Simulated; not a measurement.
# Relaxation around Ru on the Li site in LiF

Ru on the Li site in LiF, a crystal with space group Fm3̄m: neutral, in a supercell of 54 atoms whose total spin moment was set to 3 μB. The atoms were relaxed with PBEsol.

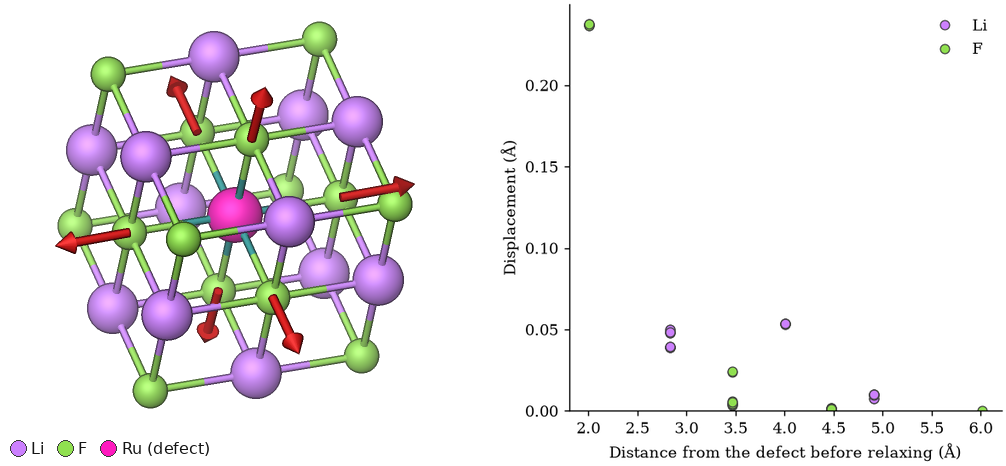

Left: the surroundings of the defect before relaxing, with arrows 6 times as long as the displacements. Right: how far each other atom moves.

The nearest neighbours of the Ru atom are six F. Their distance from it grows from 2.00 to 2.24 Å on average. The largest displacement of another atom is 0.24 Å; beyond 4.2 Å, half the shortest distance between a defect and its periodic image, no atom moves by more than 0.02 Å.

Cost of the run (relaxation of atoms, PBEsol, spin-polarised, Li26RuF27, 54 atoms, k-mesh 1×1×1, cutoff 420 eV): 78 s of wall time on 4 threads of Arm Neoverse V2, shared host.
